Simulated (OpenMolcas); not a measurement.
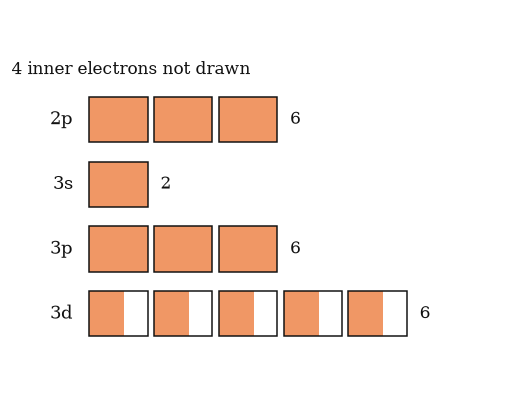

The outer shells of the leading configuration of the lowest level: a box for each of the 2l + 1 orbitals, shaded by the share of the shell that is filled, with the electron count at the right.

**Fe²⁺: multiconfigurational calculation (part 1 of 2)**

Fe²⁺, among 6 point charges of −2.2 e at 1.74 Å, octahedron (Oh), whose field is part of the energies. Computed at this level: state-averaged CASSCF, active space 6 electrons in the shell 3d, basis ANO-RCC-VDZP, DKH2 scalar Hamiltonian, spin-orbit coupling by RASSI with atomic mean-field integrals (OpenMolcas).

The input:
```
&GATEWAY
Coord
1

Fe 0.0 0.0 0.0
Basis=ANO-RCC-VDZP
Group=XYZ
NoMove
AngMom=0.0 0.0 0.0
AMFI
XField
3 Angstrom 0
1.740000 0.000000 0.000000 -2.200000
0.000000 1.740000 0.000000 -2.200000
0.000000 0.000000 1.740000 -2.200000
&SEWARD
&RASSCF
FileOrb=start.orb
Symmetry=1
Spin=5
nActEl=6 0 0
Inactive=3 6
Ras2=5 0
CIRoot=5 5 1
SDav=5
CIMx=300
Iter=120 100
PrWF=0.3
OrbListing=Nothing
MaxOrb=0
SupSym
1
10 4 5 6 7 8 11 12 13 14 15
0
>>> COPY $Project.JobIph JOB001
&RASSCF
FileOrb=start.orb
Symmetry=1
Spin=3
nActEl=6 0 0
Inactive=3 6
Ras2=5 0
CIRoot=45 45 1
SDav=45
CIMx=300
Iter=120 100
PrWF=0.3
OrbListing=Nothing
MaxOrb=0
SupSym
1
10 4 5 6 7 8 11 12 13 14 15
0
>>> COPY $Project.JobIph JOB002
&RASSCF
FileOrb=start.orb
Symmetry=1
Spin=1
nActEl=6 0 0
Inactive=3 6
Ras2=5 0
CIRoot=50 50 1
SDav=50
CIMx=300
Iter=120 100
PrWF=0.3
OrbListing=Nothing
MaxOrb=0
SupSym
1
10 4 5 6 7 8 11 12 13 14 15
0
>>> COPY $Project.JobIph JOB003
&RASSI
NrOfJobIphs=3 5 45 50
1 2 3 4 5
1 2 3 4 5 6 7 8 9 10 11 12 13 14 15 16 17 18 19 20 21 22 23 24 25 26 27
28 29 30 31 32 33 34 35 36 37 38 39 40 41 42 43 44 45
1 2 3 4 5 6 7 8 9 10 11 12 13 14 15 16 17 18 19 20 21 22 23 24 25 26 27
28 29 30 31 32 33 34 35 36 37 38 39 40 41 42 43 44 45 46 47 48 49 50
IphNames
JOB001
JOB002
JOB003
EJob
SpinOrbit
DIPRint=1.0
SOCoupling=1000.0
Subsets=2
Property=9
'ANGMOM' 1 'ANGMOM' 2 'ANGMOM' 3 'MLTPL  1' 1 'MLTPL  1' 2 'MLTPL  1' 3
'AMFI' 1 'AMFI' 2 'AMFI' 3
SOProperty=3
'ANGMOM' 1 'ANGMOM' 2 'ANGMOM' 3
```

The file start.orb holds starting orbitals from an earlier step. A driver script formed the levels outside the program, from RASSI's spin-orbit matrix and the active-space energies, averaged over the components of each term or state.

Hardware: 1 thread of Arm Neoverse V1, 24 GiB of memory available, shared host.

Launched with:
```bash
OMP_NUM_THREADS=1 MOLCAS_MEM=1689 MOLCAS_PROJECT=a pymolcas a.inp > a.log  # once for each step of the input, in one work folder
```

The program's output (extracts):
```
--- SEWARD ---
Basis set label: FE.ANO-RCC...5S4P2D1F.

      Electronic valence basis set:
      ------------------
      Associated Effective Charge  26.000000 au
      Associated Actual Charge     26.000000 au
      Nuclear Model: Point charge

      Shell  nPrim  nBasis  Cartesian Spherical Contaminant
         s      21       5        X
         p      15       4        X
         d      10       2                 X
         f       6       1                 X
                  Relativistic Douglas-Kroll-Hess integrals:
                    - DKH order of Hamiltonian: 2
                    - DKH order of Properties : 0
                  Atomic mean-field integrals
--- RASSCF ---
Wave function specifications:
      -----------------------------

      Number of closed shell electrons          18
      Number of electrons in active shells       6
      Max number of holes in RAS1 space          0
      Max nr of electrons in RAS3 space          0
      Number of inactive orbitals                9
      Number of active orbitals                  5
      Number of secondary orbitals              20
      Spin quantum number                      2.0
      State symmetry                             1
Orbital specifications:
      -----------------------

      Symmetry species                           1   2
                                                ag  au
      Frozen orbitals                            0   0
      Inactive orbitals                          3   6
      Active orbitals                            5   0
      RAS1 orbitals                              0   0
      RAS2 orbitals                              5   0
      RAS3 orbitals                              0   0
      Secondary orbitals                         7  13
      Deleted orbitals                           0   0
      Number of basis functions                 15  19
      Number of CSFs                             5
      Number of root(s) required                 5
      Iter CI   SX   CI       RASSCF       Energy    max ROT     max BLB   max BLB  Level Ln srch  Step   QN
          iter iter root      energy       change     param      element    value   shift minimum  type update
 Nr of preliminary CI iterations:   1
      Total energies have been shifted. Add                -1000.00 au
        1   1    6    0  -278.54457606    0.00E+00  -1.14E-01*   6  13 1  1.91E-01*  0.00   0.00    SX    NO
        2   1    6    0  -278.56552330   -2.09E-02*  8.38E-02    5  11 2  1.48E-01*  0.00   0.00    SX    NO
        3   1    6    0  -278.56454574    9.78E-04* -7.15E-02    4  10 2 -1.48E-01*  0.00   0.00    SX    NO
        4   1    6    0  -278.56721045   -2.66E-03*  7.38E-02    5  11 2  1.44E-01*  0.00   0.00    SX    NO
        5   1    6    0  -278.56511004    2.10E-03* -2.37E-02    5  11 2 -1.46E-01*  0.00   0.49    LS   YES
        6   1    6    0  -278.58332875   -1.82E-02* -2.52E-02    5  11 2 -5.14E-02*  0.00   1.59    SX   YES
        7   1    6    0  -278.58435055   -1.02E-03*  2.10E-02    5  11 2  4.45E-02*  0.00   0.55    SX   YES
        8   1    6    0  -278.58477436   -4.24E-04* -1.84E-02    5  11 2 -3.76E-02*  0.00   0.53    SX   YES
        9   1    6    0  -278.58511791   -3.44E-04*  1.64E-02    4  10 2  3.34E-02*  0.00   0.53    SX   YES
       10   1    6    0  -278.58529162   -1.74E-04* -1.49E-02    4  10 2 -3.01E-02*  0.00   0.52    SX   YES
        ...
       54   1    5    0  -278.58606402    6.64E-08* -4.06E-03    6  12 2 -1.12E-02*  0.00   0.50    SX   YES
       55   1    5    0  -278.58616610   -1.02E-04*  1.17E-03    6  12 2  4.55E-03*  0.00   0.71    QN   YES
       56   1    4    0  -278.58618608   -2.00E-05* -2.43E-06    5  11 2  8.33E-06   0.00   1.00    QN   YES
       57   1    3    0  -278.58618608   -8.16E-11  -4.24E-07    5  11 2  1.80E-06   0.00   1.18    QN   YES
      Convergence after 57 iterations
       58   1    3    0  -278.58618608   -4.55E-13  -4.24E-07    6  13 1 -5.74E-08   0.00   1.18    QN   YES
      Natural orbitals and occupation numbers for root  1
      sym 1:   2.000000   1.000000   1.000000   1.000000   1.000000
      Natural orbitals and occupation numbers for root  2
      sym 1:   1.000000   1.000000   1.000000   2.000000   1.000000
      Natural orbitals and occupation numbers for root  3
      sym 1:   1.000000   2.000000   1.000000   1.000000   1.000000
::    RASSCF root number  1 Total energy:  -1278.61055164
::    RASSCF root number  2 Total energy:  -1278.61055164
::    RASSCF root number  3 Total energy:  -1278.61055164
::    RASSCF root number  4 Total energy:  -1278.54963774
::    RASSCF root number  5 Total energy:  -1278.54963774
--- RASSCF ---
Wave function specifications:
      -----------------------------

      Number of closed shell electrons          18
      Number of electrons in active shells       6
      Max number of holes in RAS1 space          0
      Max nr of electrons in RAS3 space          0
      Number of inactive orbitals                9
      Number of active orbitals                  5
      Number of secondary orbitals              20
      Spin quantum number                      1.0
      State symmetry                             1
Orbital specifications:
      -----------------------

      Symmetry species                           1   2
                                                ag  au
      Frozen orbitals                            0   0
      Inactive orbitals                          3   6
      Active orbitals                            5   0
      RAS1 orbitals                              0   0
      RAS2 orbitals                              5   0
      RAS3 orbitals                              0   0
      Secondary orbitals                         7  13
      Deleted orbitals                           0   0
      Number of basis functions                 15  19
      Number of CSFs                            45
      Number of root(s) required                45
      Iter CI   SX   CI       RASSCF       Energy    max ROT     max BLB   max BLB  Level Ln srch  Step   QN
          iter iter root      energy       change     param      element    value   shift minimum  type update
 Nr of preliminary CI iterations:   1
      Total energies have been shifted. Add                -1000.00 au
        1   1    4    0  -278.43379480    0.00E+00   1.40E-02    6  13 1 -2.15E-02*  0.00   0.00    SX    NO
        2   1    6    0  -278.43406001   -2.65E-04* -1.26E-02    6  10 2 -2.77E-02*  0.00   0.00    SX    NO
        3   1    6    0  -278.43401515    4.49E-05* -1.37E-02    6  10 2  2.49E-02*  0.00   0.00    SX    NO
        4   1    6    0  -278.43393066    8.45E-05* -1.43E-02    6  10 2 -2.70E-02*  0.00   0.00    SX    NO
        5   1    6    0  -278.43386687    6.38E-05* -1.01E-02    6  10 2  2.83E-02*  0.00   0.49    SX   YES
        6   1    6    0  -278.43453328   -6.66E-04*  2.75E-03    6  10 2 -1.07E-02*  0.00   0.72    QN   YES
        7   1    4    0  -278.43464787   -1.15E-04* -7.43E-05    6  10 2 -1.94E-04*  0.00   1.02    QN   YES
        8   1    3    0  -278.43464794   -6.27E-08*  1.38E-06    6  10 2  9.44E-06   0.00   1.00    QN   YES
        9   1    3    0  -278.43464794   -4.93E-11  -3.55E-07    6  10 2  1.55E-06   0.00   1.23    QN   YES
      Convergence after  9 iterations
       10   1    3    0  -278.43464794   -2.05E-12  -3.55E-07    6  13 1 -2.38E-08   0.00   1.23    QN   YES
      Natural orbitals and occupation numbers for root  1
      sym 1:   1.026512   1.933652   0.061028   1.937697   1.041111
      Natural orbitals and occupation numbers for root  2
      sym 1:   0.061169   1.041241   1.026369   1.937698   1.933523
      Natural orbitals and occupation numbers for root  3
      sym 1:   0.056880   1.937462   1.030721   1.037301   1.937636
::    RASSCF root number  1 Total energy:  -1278.54131736
::    RASSCF root number  2 Total energy:  -1278.54131736
::    RASSCF root number  3 Total energy:  -1278.54131736
::    RASSCF root number  4 Total energy:  -1278.52263183
::    RASSCF root number  5 Total energy:  -1278.52263183
::    RASSCF root number  6 Total energy:  -1278.52263183
::    RASSCF root number  7 Total energy:  -1278.50469054
::    RASSCF root number  8 Total energy:  -1278.50469054
::    RASSCF root number  9 Total energy:  -1278.50469054
::    RASSCF root number 10 Total energy:  -1278.49219402
::    RASSCF root number 11 Total energy:  -1278.49219402
::    RASSCF root number 12 Total energy:  -1278.49219402
::    RASSCF root number 13 Total energy:  -1278.49128440
::    RASSCF root number 14 Total energy:  -1278.49128440
::    RASSCF root number 15 Total energy:  -1278.48423622
::    RASSCF root number 16 Total energy:  -1278.48423622
::    RASSCF root number 17 Total energy:  -1278.48423622
::    RASSCF root number 18 Total energy:  -1278.46226972
::    RASSCF root number 19 Total energy:  -1278.46226972
::    RASSCF root number 20 Total energy:  -1278.46226972
::    RASSCF root number 21 Total energy:  -1278.46064835
::    RASSCF root number 22 Total energy:  -1278.44952826
::    RASSCF root number 23 Total energy:  -1278.44952826
::    RASSCF root number 24 Total energy:  -1278.44952826
::    RASSCF root number 25 Total energy:  -1278.44404985
::    RASSCF root number 26 Total energy:  -1278.44404985
::    RASSCF root number 27 Total energy:  -1278.43232255
::    RASSCF root number 28 Total energy:  -1278.42827198
::    RASSCF root number 29 Total energy:  -1278.42827198
::    RASSCF root number 30 Total energy:  -1278.42827198
--- RASSCF ---
Wave function specifications:
      -----------------------------

      Number of closed shell electrons          18
      Number of electrons in active shells       6
      Max number of holes in RAS1 space          0
      Max nr of electrons in RAS3 space          0
      Number of inactive orbitals                9
      Number of active orbitals                  5
      Number of secondary orbitals              20
      Spin quantum number                      0.0
      State symmetry                             1
Orbital specifications:
      -----------------------

      Symmetry species                           1   2
                                                ag  au
      Frozen orbitals                            0   0
      Inactive orbitals                          3   6
      Active orbitals                            5   0
      RAS1 orbitals                              0   0
      RAS2 orbitals                              5   0
      RAS3 orbitals                              0   0
      Secondary orbitals                         7  13
      Deleted orbitals                           0   0
      Number of basis functions                 15  19
      Number of CSFs                            50
      Number of root(s) required                50
      Iter CI   SX   CI       RASSCF       Energy    max ROT     max BLB   max BLB  Level Ln srch  Step   QN
          iter iter root      energy       change     param      element    value   shift minimum  type update
 Nr of preliminary CI iterations:   1
      Total energies have been shifted. Add                -1000.00 au
        1   1    4    0  -278.35930327    0.00E+00  -6.78E-03    6  13 1 -1.05E-02*  0.00   0.00    SX    NO
        2   1    6    0  -278.35936824   -6.50E-05* -6.23E-03    5  11 2 -1.36E-02*  0.00   0.00    SX    NO
        3   1    6    0  -278.35935353    1.47E-05*  6.78E-03    5  11 2  1.23E-02*  0.00   0.00    SX    NO
        4   1    6    0  -278.35933147    2.21E-05*  7.16E-03    5  11 2 -1.35E-02*  0.00   0.00    SX    NO
        5   1    6    0  -278.35931030    2.12E-05* -5.21E-03    5  11 2  1.42E-02*  0.00   0.49    SX   YES
        6   1    5    0  -278.35947886   -1.69E-04*  1.51E-03    5  11 2 -5.85E-03*  0.00   0.71    QN   YES
        7   1    4    0  -278.35951381   -3.50E-05* -2.16E-05    5  11 2 -5.90E-05   0.00   1.01    QN   YES
        8   1    3    0  -278.35951382   -5.55E-09   4.15E-07    5  11 2  2.34E-06   0.00   1.00    QN   YES
      Convergence after  8 iterations
        9   1    3    0  -278.35951382   -2.05E-12   4.15E-07    5  11 2  3.98E-07   0.00   1.00    QN   YES
      Natural orbitals and occupation numbers for root  1
      sym 1:   0.067915   1.954723   0.067915   1.954723   1.954723
      Natural orbitals and occupation numbers for root  2
      sym 1:   0.069246   1.015983   0.989392   1.968947   1.956432
      Natural orbitals and occupation numbers for root  3
      sym 1:   0.762204   1.969825   0.295449   1.251151   1.721371
::    RASSCF root number  1 Total energy:  -1278.52749795
::    RASSCF root number  2 Total energy:  -1278.49638170
::    RASSCF root number  3 Total energy:  -1278.49638170
::    RASSCF root number  4 Total energy:  -1278.49638170
::    RASSCF root number  5 Total energy:  -1278.46503101
::    RASSCF root number  6 Total energy:  -1278.46503101
::    RASSCF root number  7 Total energy:  -1278.46503101
::    RASSCF root number  8 Total energy:  -1278.45055240
::    RASSCF root number  9 Total energy:  -1278.45055240
::    RASSCF root number 10 Total energy:  -1278.44639945
::    RASSCF root number 11 Total energy:  -1278.43773740
::    RASSCF root number 12 Total energy:  -1278.43773740
::    RASSCF root number 13 Total energy:  -1278.43773740
::    RASSCF root number 14 Total energy:  -1278.42932696
::    RASSCF root number 15 Total energy:  -1278.42932696
::    RASSCF root number 16 Total energy:  -1278.42932696
::    RASSCF root number 17 Total energy:  -1278.42581043
::    RASSCF root number 18 Total energy:  -1278.40616037
::    RASSCF root number 19 Total energy:  -1278.40616037
::    RASSCF root number 20 Total energy:  -1278.40616037
::    RASSCF root number 21 Total energy:  -1278.40277499
::    RASSCF root number 22 Total energy:  -1278.40277499
::    RASSCF root number 23 Total energy:  -1278.39791498
::    RASSCF root number 24 Total energy:  -1278.39791498
::    RASSCF root number 25 Total energy:  -1278.39791498
::    RASSCF root number 26 Total energy:  -1278.37630576
::    RASSCF root number 27 Total energy:  -1278.36518783
::    RASSCF root number 28 Total energy:  -1278.36496009
::    RASSCF root number 29 Total energy:  -1278.36496009
::    RASSCF root number 30 Total energy:  -1278.35269494
```

(Continued in part 2.) Outcome of the run: converged.
